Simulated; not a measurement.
# H_O in LiLaO2 (P2_1/c), charge +1

Wanted: the geometry of H_O at charge +1 in LiLaO2 (P2_1/c), and the states that it brings. We take a cell of 64 host atoms with 1 O taken out and 1 H put in.

Calculated with an electronic-structure code; plane-wave PAW DFT, PBEsol; relaxation and single points of a defect supercell at fixed charge in a uniform background.

## Step 1: The starting structure

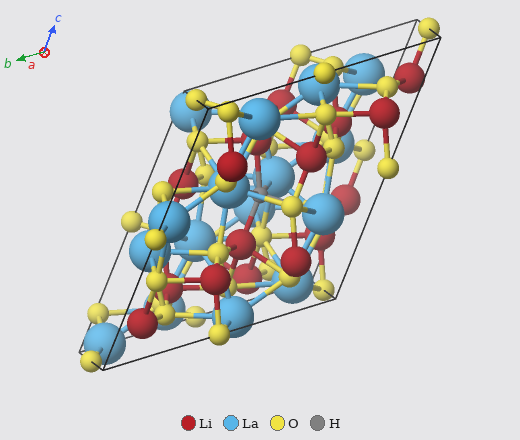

The starting structure, seen from a free direction (lithium red, lanthanum blue, oxygen yellow, hydrogen grey). Bonds to atoms that aren't drawn are left out. Some periodic images of atoms are drawn too.

The cell holds 64 atoms: 16 Li, 16 La, 31 O and 1 H. Its edges and angles: a = 10.981 Å, b = 9.563 Å, c = 10.981 Å, α = 111.2°, β = 111.8°, γ = 111.1°. It derives from LiLaO2 (space group P2_1/c). Nearest the centre at fractional (0.417, 0.315, 0.529): H57 at 0.00 Å, Li1 at 1.91 Å, Li7 at 1.99 Å, La23 at 2.41 Å, La25 at 2.45 Å, La17 at 2.50 Å, Li12 at 2.87 Å, O40 at 3.02 Å. The cell carries charge +1.

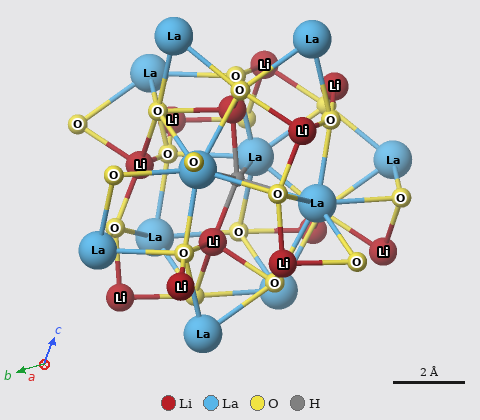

The atoms within 5 Å of the centre.

Known beforehand: the electronic dielectric constant, (4.50, 4.58, 4.51), and the static one, principal values (19.87, 20.07, 24.42), from a response run on this crystal (DFPT, PBEsol) at that run's own cell.

The cell's shortest repeat is 9.6 Å.

## Step 2: Relaxation, PBEsol

Each atom starts 0.05 Å or so off its site in a random direction. Forces are taken at one point at (¼, ¼, ¼). The cell holds 1 electron fewer than the neutral one, with a uniform background that keeps it neutral on the whole.

The input, qp1.relax/input.yaml:

```yaml
crystal:
  lattice:
    - [-7.10172383, 6.15869257, 5.67639954]
    - [4.55785073, -6.15869257, 5.72242795]
    - [7.10172383, 6.15869257, -5.67639954]
  atoms:
    - { symbol: Li, position: [0.33570452, 0.3238903, 0.34722589] }
    - { symbol: Li, position: [0.33570452, 0.8238903, 0.84722589] }
    - { symbol: Li, position: [0.83570452, 0.3238903, 0.84722589] }
    - { symbol: Li, position: [0.83570452, 0.8238903, 0.34722589] }
    - { symbol: Li, position: [0.02333559, 0.4261097, 0.26181421] }
    - { symbol: Li, position: [0.02333559, 0.9261097, 0.76181421] }
    - { symbol: Li, position: [0.52333559, 0.4261097, 0.76181421] }
    - { symbol: Li, position: [0.52333559, 0.9261097, 0.26181421] }
    - { symbol: Li, position: [0.16429548, 0.1761097, 0.65277411] }
    - { symbol: Li, position: [0.16429548, 0.6761097, 0.15277411] }
    - { symbol: Li, position: [0.66429548, 0.1761097, 0.15277411] }
    - { symbol: Li, position: [0.66429548, 0.6761097, 0.65277411] }
    - { symbol: Li, position: [0.47666441, 0.0738903, 0.73818579] }
    - { symbol: Li, position: [0.47666441, 0.5738903, 0.23818579] }
    - { symbol: Li, position: [0.97666441, 0.0738903, 0.23818579] }
    - { symbol: Li, position: [0.97666441, 0.5738903, 0.73818579] }
    - { symbol: La, position: [0.31346854, 0.49787746, 0.61403179] }
    - { symbol: La, position: [0.31346854, 0.99787746, 0.11403179] }
    - { symbol: La, position: [0.81346854, 0.49787746, 0.11403179] }
    - { symbol: La, position: [0.81346854, 0.99787746, 0.61403179] }
    - { symbol: La, position: [0.11615433, 0.25212254, 0.06559107] }
    - { symbol: La, position: [0.11615433, 0.75212254, 0.56559107] }
    - { symbol: La, position: [0.61615433, 0.25212254, 0.56559107] }
    - { symbol: La, position: [0.61615433, 0.75212254, 0.06559107] }
    - { symbol: La, position: [0.18653146, 0.00212254, 0.38596821] }
    - { symbol: La, position: [0.18653146, 0.50212254, 0.88596821] }
    - { symbol: La, position: [0.68653146, 0.00212254, 0.88596821] }
    - { symbol: La, position: [0.68653146, 0.50212254, 0.38596821] }
    - { symbol: La, position: [0.38384567, 0.24787746, 0.93440893] }
    - { symbol: La, position: [0.38384567, 0.74787746, 0.43440893] }
    - { symbol: La, position: [0.88384567, 0.24787746, 0.43440893] }
    - { symbol: La, position: [0.88384567, 0.74787746, 0.93440893] }
    - { symbol: O, position: [0.12729314, 0.05250471, 0.16469353] }
    - { symbol: O, position: [0.12729314, 0.55250471, 0.66469353] }
    - { symbol: O, position: [0.62729314, 0.05250471, 0.66469353] }
    - { symbol: O, position: [0.62729314, 0.55250471, 0.16469353] }
    - { symbol: O, position: [0.11218881, 0.19749529, 0.82478842] }
    - { symbol: O, position: [0.11218881, 0.69749529, 0.32478842] }
    - { symbol: O, position: [0.61218881, 0.19749529, 0.32478842] }
    - { symbol: O, position: [0.61218881, 0.69749529, 0.82478842] }
    - { symbol: O, position: [0.37270686, 0.44749529, 0.83530647] }
    - { symbol: O, position: [0.37270686, 0.94749529, 0.33530647] }
    - { symbol: O, position: [0.87270686, 0.44749529, 0.33530647] }
    - { symbol: O, position: [0.87270686, 0.94749529, 0.83530647] }
    - { symbol: O, position: [0.38781119, 0.30250471, 0.17521158] }
    - { symbol: O, position: [0.38781119, 0.80250471, 0.67521158] }
    - { symbol: O, position: [0.88781119, 0.30250471, 0.67521158] }
    - { symbol: O, position: [0.88781119, 0.80250471, 0.17521158] }
    - { symbol: O, position: [0.08328271, 0.18499896, 0.47130777] }
    - { symbol: O, position: [0.08328271, 0.68499896, 0.97130777] }
    - { symbol: O, position: [0.58328271, 0.18499896, 0.97130777] }
    - { symbol: O, position: [0.58328271, 0.68499896, 0.47130777] }
    - { symbol: O, position: [0.28630881, 0.06500104, 0.64828375] }
    - { symbol: O, position: [0.28630881, 0.56500104, 0.14828375] }
    - { symbol: O, position: [0.78630881, 0.06500104, 0.14828375] }
    - { symbol: O, position: [0.78630881, 0.56500104, 0.64828375] }
    - { symbol: O, position: [0.41671729, 0.31500104, 0.52869223] }
    - { symbol: O, position: [0.41671729, 0.81500104, 0.02869223] }
    - { symbol: O, position: [0.91671729, 0.31500104, 0.02869223] }
    - { symbol: O, position: [0.91671729, 0.81500104, 0.52869223] }
    - { symbol: O, position: [0.21369119, 0.43499896, 0.35171625] }
    - { symbol: O, position: [0.21369119, 0.93499896, 0.85171625] }
    - { symbol: O, position: [0.71369119, 0.43499896, 0.85171625] }
    - { symbol: O, position: [0.71369119, 0.93499896, 0.35171625] }
  supercell: [1, 1, 1]
  defects: [{ substitution: { at: 56, symbol: H } }]
total_charge: 1
basis:
  ecutwfc: 420
  xc_grid: 2
hamiltonian:
  xc: pbesol
kpoints:
  mp_grid: { grid: [1, 1, 1], shift: [0.25, 0.25, 0.25] }
scf:
  occupations: { method: fixed }
  max_iter: 100
output:
  forces: true
  charged_corrections:
    epsilon: [4.5, 4.58, 4.51]
    static_epsilon: [[20.94, 0.0, 1.74], [0.0, 19.87, 0.0], [1.74, 0.0, 23.55]]
relax:
  f_tol: 0.02
  max_steps: 80
  random_displacement: { amplitude: 0.05, seed: 2128 }
checkpoint:
  write: "../qp1.relax.run"
  compress: false
  write_wavefunctions: true
  write_every: 100000
```

Run with:

```
$ dft run input.yaml --threads 4 --pin off --max-ram 7536MiB --backend cpu --events-out ev --progress --plain --runs-dir out
```

Numbers of over 12 decimals in the logs are rounded to 6 here.

Output:

```text
[... repeated set-up lines and file paths are left out, and long positions are rounded to six places ...]
Engine: dft, x86_64-unknown-linux-gnu
Pseudopotentials: kind: paw
Pseudopotential: Li, paw, valence charge 3, recommended cutoff 420 eV (normal), Li.paw
Pseudopotential: La, paw, valence charge 11, recommended cutoff 420 eV (normal), La.paw
Pseudopotential: O, paw, valence charge 6, recommended cutoff 420 eV (normal), O.paw
Pseudopotential: H, paw, valence charge 1, recommended cutoff 420 eV (normal), H.paw
Functional definition: PBEsol
  exchange = pbesol_x
  correlation = pbesol_c
Crystal: 64 atoms, lattice volume = 819.245 Å³
Basis set: ecut = 420 eV, 16015 PW (Γ), exchange–correlation on 150×128×150 points (8 copies of the dense FFT grid, shifted against one another)
Bands: 269, of which v1, the nominal top of the filled ones, is band 205 counted from 1 (204 counted from 0)
Symmetry: 1 space group operations
k-points: 1
Non-local potential: Li, projectors of the file, l = 0: 3, l = 1: 2, l = 2: 1
Non-local potential: La, projectors of the file, l = 0: 3, l = 1: 2, l = 2: 2, l = 3: 3
Non-local potential: O, projectors of the file, l = 0: 2, l = 1: 2, l = 2: 1
Non-local potential: H, projectors of the file, l = 0: 2, l = 1: 1
PAW form: soft (Blöchl's): semilocal exchange-correlation on the pseudo side does not see the compensation charge
PAW frozen core: La, regenerated for the run's functional, and the local potential with it (the file was generated under x = pbe(κ = 0.804, μ = 0.219515), c = pbe(β = 0.066725))
PAW frozen core: O, regenerated for the run's functional, and the local potential with it (the file was generated under x = pbe(κ = 0.804, μ = 0.219515), c = pbe(β = 0.066725))
PAW one-centre angular grid: Li, 110 points (default); XC on 64 Gauss nodes
PAW one-centre angular grid: La, 590 points (default); XC on 64 Gauss nodes
PAW one-centre angular grid: O, 110 points (default); XC on 64 Gauss nodes
PAW one-centre angular grid: H, 110 points (default); XC on 64 Gauss nodes
Initial density: superposition of atomic densities (neutral atoms scaled as one to the charged cell's electrons: chi_scale 0, normalization atom), corrected by the library's trained network
Initial wavefunctions: pseudopotential atomic-orbital guess
Functional: x = pbesol(κ = 0.804, μ = 0.123457), c = pbesol(β = 0.046)
SCF iter   1: F=—  HF=-119339.584939 eV  |F-HF|=—  |Δ(HF+E_count)|=         —  Δρ=1.07e-2  dr2=8.95e-1  ethr=1.77e-3  ⟨swp⟩=6.0  Hψ=928  notcnv=0  defer=59
preconditioner: auto → Resta (q_TF=auto, 2.431 Å⁻¹)  ε∞=5.0  [insulator: Δε(μ)=3.063 eV  Ē_g=12.064 eV  n_scr=194 (ndim 8)  ℏωp=24.1 eV  f_vac=0.000  ε∞_Penn≈5.0]
SCF iter   2: F=—  HF=-119339.412486 eV  |F-HF|=—  |Δ(HF+E_count)|=   1.72e-1  Δρ=3.91e-3  dr2=9.27e-2  ethr=2.18e-4  ⟨swp⟩=3.0  Hψ=439  notcnv=0  defer=62
SCF iter   3: F=—  HF=-119339.395871 eV  |F-HF|=—  |Δ(HF+E_count)|=   1.66e-2  Δρ=1.23e-3  dr2=1.40e-2  ethr=2.26e-5  ⟨swp⟩=3.0  Hψ=309  notcnv=0  defer=62
SCF iter   4: F=—  HF=-119339.395261 eV  |F-HF|=—  |Δ(HF+E_count)|=   6.10e-4  Δρ=3.05e-4  dr2=9.97e-4  ethr=3.41e-6  ⟨swp⟩=4.0  Hψ=421  notcnv=0  defer=62
SCF iter   5: F=—  HF=-119339.395382 eV  |F-HF|=—  |Δ(HF+E_count)|=   1.21e-4  Δρ=2.93e-4  dr2=6.31e-4  ethr=2.43e-7  ⟨swp⟩=2.0  Hψ=443  notcnv=0  defer=62
SCF iter   6: F=—  HF=-119339.395264 eV  |F-HF|=—  |Δ(HF+E_count)|=   1.18e-4  Δρ=4.42e-5  dr2=1.49e-5  ethr=1.54e-7  ⟨swp⟩=2.0  Hψ=305  notcnv=0  defer=62
SCF iter   7: F=-119339.395268 eV  HF=-119339.395268 eV  |F-HF|=1.43e-8  |Δ(HF+E_count)|=   4.09e-6  Δρ=1.30e-5  dr2=1.56e-6  ethr=2.44e-9  ⟨swp⟩=4.0  Hψ=685  notcnv=0
SCF 1 converged in 7 iterations: F = -119339.395268 eV  dr2 = 1.56e-6
  greatest PAW one-centre occupation: 1.000 electrons in one spin orbital (limit 2), on the Li atom at site 5 (counted from 0), in its partial waves of l = 0
relax step   1: F+E_penalty+E_count = -119339.39526840 eV  Δ(F+E_penalty+E_count) = +0.000e0 eV  max|allowed force component| = 1.932e0 eV/Å  Δτ_max = 0.0000 Å  (7 SCF iters, dr2 threshold 1.00e-5 eV, accepted)
[... the SCF cycles and remarks between the steps are left out from here to the last step ...]
relax step   2: F+E_penalty+E_count = -119340.25491416 eV  Δ(F+E_penalty+E_count) = -8.596e-1 eV  max|allowed force component| = 6.480e-1 eV/Å  Δτ_max = 0.1986 Å  (6 SCF iters, dr2 threshold 1.00e-4 eV, accepted)
relax step   3: F+E_penalty+E_count = -119340.39998663 eV  Δ(F+E_penalty+E_count) = -1.451e-1 eV  max|allowed force component| = 2.468e-1 eV/Å  Δτ_max = 0.1026 Å  (5 SCF iters, dr2 threshold 2.62e-5 eV, accepted)
relax step   4: F+E_penalty+E_count = -119340.46515898 eV  Δ(F+E_penalty+E_count) = -6.517e-2 eV  max|allowed force component| = 2.509e-1 eV/Å  Δτ_max = 0.1538 Å  (7 SCF iters, dr2 threshold 6.85e-6 eV, accepted)
relax step   5: F+E_penalty+E_count = -119340.50390620 eV  Δ(F+E_penalty+E_count) = -3.875e-2 eV  max|allowed force component| = 1.629e-1 eV/Å  Δτ_max = 0.0682 Å  (5 SCF iters, dr2 threshold 9.13e-6 eV, accepted)
relax step   6: F+E_penalty+E_count = -119340.49916884 eV  Δ(F+E_penalty+E_count) = +4.737e-3 eV  max|allowed force component| = 1.749e-1 eV/Å  Δτ_max = 0.1723 Å  (7 SCF iters, dr2 threshold 1.12e-5 eV, rejected (line search))
relax step   7: F+E_penalty+E_count = -119340.52573563 eV  Δ(F+E_penalty+E_count) = -2.183e-2 eV  max|allowed force component| = 2.532e-2 eV/Å  Δτ_max = 0.0795 Å  (8 SCF iters, accepted)
SCF iter   1: F=—  HF=-119340.526455 eV  |F-HF|=—  |Δ(HF+E_count)|=         —  Δρ=3.36e-4  dr2=8.85e-4  ethr=1.85e-6  ⟨swp⟩=5.0  Hψ=543  notcnv=0  defer=62
SCF iter   2: F=—  HF=-119340.526353 eV  |F-HF|=—  |Δ(HF+E_count)|=   1.03e-4  Δρ=1.77e-4  dr2=2.33e-4  ethr=2.16e-7  ⟨swp⟩=2.0  Hψ=332  notcnv=0  defer=62
SCF iter   3: F=—  HF=-119340.526342 eV  |F-HF|=—  |Δ(HF+E_count)|=   1.01e-5  Δρ=1.00e-4  dr2=8.83e-5  ethr=5.68e-8  ⟨swp⟩=2.0  Hψ=308  notcnv=0  defer=55
SCF iter   4: F=—  HF=-119340.526437 eV  |F-HF|=—  |Δ(HF+E_count)|=   9.46e-5  Δρ=1.91e-5  dr2=3.52e-6  ethr=2.15e-8  ⟨swp⟩=2.0  Hψ=308  notcnv=0  defer=55
SCF iter   5: F=—  HF=-119340.526437 eV  |F-HF|=—  |Δ(HF+E_count)|=   1.72e-7  Δρ=6.66e-6  dr2=3.42e-7  ethr=8.58e-10  ⟨swp⟩=2.0  Hψ=418  notcnv=0  defer=55
SCF iter   6: F=—  HF=-119340.526437 eV  |F-HF|=—  |Δ(HF+E_count)|=   6.77e-8  Δρ=5.45e-6  dr2=2.12e-7  ethr=2.44e-11  ⟨swp⟩=4.0  Hψ=887  notcnv=0
SCF iter   7: F=-119340.526437 eV  HF=-119340.526437 eV  |F-HF|=1.25e-9  |Δ(HF+E_count)|=   2.85e-8  Δρ=7.39e-7  dr2=4.94e-9  ethr=2.44e-11  ⟨swp⟩=2.0  Hψ=811  notcnv=0
SCF 8 converged in 7 iterations: F = -119340.526437 eV  dr2 = 4.94e-9
relax step   8: F+E_penalty+E_count = -119340.52643731 eV  Δ(F+E_penalty+E_count) = -7.017e-4 eV  max|allowed force component| = 1.173e-2 eV/Å  Δτ_max = 0.0092 Å  (7 SCF iters, accepted)
NSCF: frozen V_eff on 1 k-points
the band table was solved once a step of the walk had ended and its energy, with any forces and stress, was formed, with the checks that follow a solve (1392 applications of the Hamiltonian). They found nothing against the state; [...]
SCF converged after 7 iterations
Free energy (F): -119340.526437 eV
Harris-Foulkes:  -119340.526437 eV  (|F-HF|=1.25e-9)
Internal energy: -119340.526437 eV  (E = F + TS)
E sigma→0 (E₀):  -119340.526437 eV
Fermi energy:    8.487484 eV
--- Per-component energies (eV) ---
  E_band       = -1306.037713
  E_kinetic    = 8895.021668
  E_local      = -16113.706487  (includes V_loc(G=0)·N_el)
  E_nonlocal   = 2534.751871
  E_hartree    = 5626.618259
  E_xc         = -4686.524902
  E_vxc        = -5533.257169  (∫ρ·V_xc dr)
  E_paw        = -90301.882672  (= ΣΔE_a)
  E_vpaw       = -2342.157722  (= ΣTr[D̂ρ^β])
  E_aug_tail   = 0.073799  (compensation charges beyond the density's cutoff)
  E_ewald      = -25298.684049
  E_core_change = 3.806076  (= ΣΔE_core)
  E_smearing   = -0.000000  (= −TS)
  E_closure    = 0.000000  (closes the sum)
  E_deformation_potential = 20.539276  (in the stress; not in F)
  Σ components = -119340.526437   (vs F -119340.526437, Δ=0.00e0)
--- Forces (eV/Å), atoms counted from 1 ---
  atom   1  Li    -0.01173152     0.00444631    -0.00216335
  atom   2  Li     0.00671465     0.00026067     0.00457276
  [... 4 atoms left out ...]
  atom   7  Li    -0.00154953    -0.00014109    -0.00535907
  [... 4 atoms left out ...]
  atom  12  Li    -0.00271640     0.00133444     0.00124304
  [... 4 atoms left out ...]
  atom  17  La    -0.00419058     0.00131048    -0.00245363
  [... 5 atoms left out ...]
  atom  23  La    -0.00081446    -0.01062954    -0.00605810
  [... 1 atom left out ...]
  atom  25  La    -0.00246924     0.00300427    -0.00049604
  [... 14 atoms left out ...]
  atom  40  O      0.00327485     0.00372514     0.00277112
  [... 1 atom left out ...]
  atom  42  O      0.00534027     0.00371955     0.00553895
  [... 6 atoms left out ...]
  atom  49  O      0.00442971     0.00023097     0.00746140
  [... 7 atoms left out ...]
  atom  57  H     -0.00623411    -0.00783232     0.00630570
  [... 7 atoms left out ...]
  max |Σ_I F_I| component: 1.21e-5 eV/Å
--- Charged-cell corrections in eV (Makov–Payne, q = +1.000 e, ε = [[20.940, 0.000, 1.740], [0.000, 19.870, 0.000], [1.740, 0.000, 23.550]]) ---
  F (periodic)     = -119340.526437  (uncorrected; the corrections below are reported, never added to it)
  E_corr1          = +0.103348  (monopole, q²α_M/2ε̄L, of the cell on which ε is isotropic)
  F Makov-Payne    = -119340.423089  (F + E_corr1; no measured alignment; for a localised charge, not one spread in a band: unchecked)
  no potential alignment in this run, which stands beside a crystal: run the host's input off dft write-host-input, and read the two finished runs by dft place-levels (neither reads a slab, a wire or a sheet, whose cell leaves a vacuum)
--- Band table (eV) ---
  k-point 0: bands = ["-34.3553", "-34.2976", "-34.0676", "-34.0279", [... 261 left out ...] "13.9652", "13.9703", "13.9783", "13.9809"]
--- Relaxed structure (8 steps of the walk, 7 accepted, 0 SCFs on fresh bases) ---
  F+E_penalty+E_count = -119340.52643731 eV   max|allowed force component| = 1.173e-2 eV/Å
  atoms:
    - { symbol: Li, position: [0.337654, 0.332852, 0.343183] }
    - { symbol: Li, position: [0.343470, 0.837953, 0.853763] }
    [... 4 atoms left out ...]
    - { symbol: Li, position: [0.523533, 0.429889, 0.771457] }
    [... 4 atoms left out ...]
    - { symbol: Li, position: [0.669496, 0.682609, 0.655456] }
    [... 4 atoms left out ...]
    - { symbol: La, position: [0.311528, 0.508453, 0.619345] }
    [... 5 atoms left out ...]
    - { symbol: La, position: [0.625500, 0.247924, 0.569016] }
    [... 1 atom left out ...]
    - { symbol: La, position: [0.175004, -0.012170, 0.377785] }
    [... 14 atoms left out ...]
    - { symbol: O, position: [0.606638, 0.689258, 0.816953] }
    [... 1 atom left out ...]
    - { symbol: O, position: [0.372927, 0.955160, 0.341001] }
    [... 6 atoms left out ...]
    - { symbol: O, position: [0.090337, 0.190543, 0.471048] }
    [... 7 atoms left out ...]
    - { symbol: H, position: [0.417074, 0.319205, 0.524992] }
    [... 7 atoms left out ...]
```

It took 73 s on 4 threads of Intel Xeon Platinum 8259CL at 2.50GHz (Skylake/Cascade Lake), shared host; peak memory 1.6 GiB; 4.4 min of CPU time.

Relaxation path:

| step | energy less that of the first step (eV) | largest force component (eV/Å) |
| --- | --- | --- |
| 1 | 0.0000 | 1.9320 |
| 2 | -0.8596 | 0.6480 |
| 3 | -1.0047 | 0.2468 |
| 4 | -1.0699 | 0.2509 |
| 5 | -1.1086 | 0.1629 |
| 6 | -1.1039 | 0.1749 |
| 7 | -1.1305 | 0.0253 |
| 8 | -1.1312 | 0.0117 |

Relaxation step 6 was tried and not accepted.

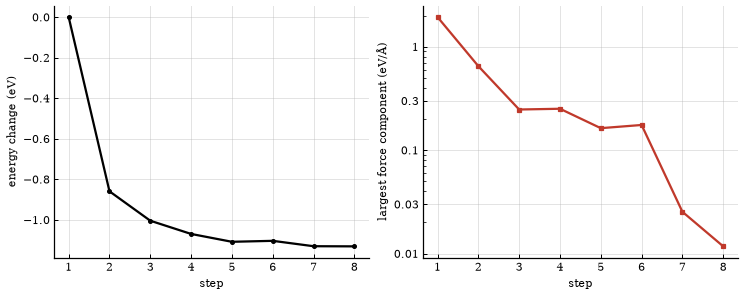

Energy and largest force along the relaxation.

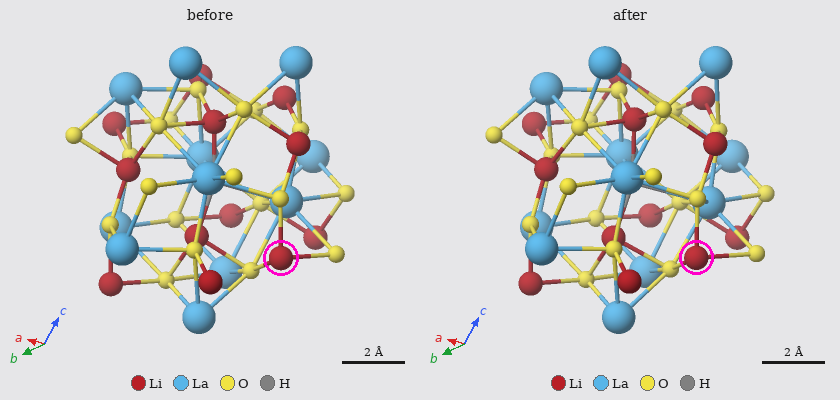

Before and after: the atoms that start within 5 Å of the centre. Li15, which moves most, is ringed if it is among them. H lies hidden behind other atoms in this view.

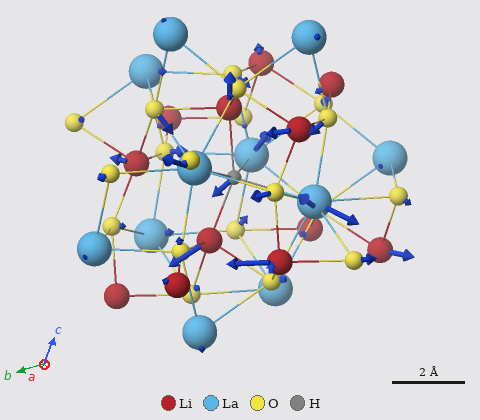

Displacements in the relaxation from the typed sites near the centre, exaggerated, the mean shift taken out; the longest in the cell stands for 0.13 Å.

The atoms that moved most (Å, from the sites as typed, ahead of the random displacement, the mean shift of all atoms taken out):

| atom | dx | dy | dz | length |
| --- | --- | --- | --- | --- |
| Li15 | 0.015 | -0.010 | 0.132 | 0.133 |
| La23 | -0.060 | 0.103 | 0.011 | 0.120 |
| La17 | 0.101 | -0.046 | 0.021 | 0.113 |
| La25 | -0.040 | -0.035 | -0.099 | 0.113 |
| Li1 | -0.001 | -0.070 | 0.087 | 0.111 |
| Li2 | 0.056 | 0.000 | 0.089 | 0.105 |
| Li7 | 0.085 | 0.036 | -0.030 | 0.097 |
| Li9 | -0.006 | -0.004 | 0.082 | 0.082 |

The largest force component ends at 0.0117 eV/Å, within the tolerance of 0.02 eV/Å. The energy fell by 1.13 eV, counted from the randomly displaced start.

Neighbours of H57 at the end:

| atom | distance (Å) |
| --- | --- |
| Li1 | 1.935 |
| Li7 | 2.121 |
| La23 | 2.545 |
| La17 | 2.595 |
| La25 | 2.599 |
| Li12 | 2.885 |
| O40 | 2.943 |
| O42 | 3.066 |
| O49 | 3.075 |
| O33 | 3.095 |

(Part 1 of 2 ends here.)

[Logs are printed without paths, hosts, clocks, repeated set-up lines and the standing remarks that a program may print on its own settings, such as how far it seeks lower states.]

[Hosts, paths, dates, database ids (printed as entryN), source tags and the programs' standing remarks are cut or masked in the printed files.]

[A defect's name tells the site on which it was built; relaxed atoms can leave that site.]

[For some hosts the program warned that the k-mesh of the response run may be too coarse for force constants and the static dielectric constant; such warnings are not shown here.]
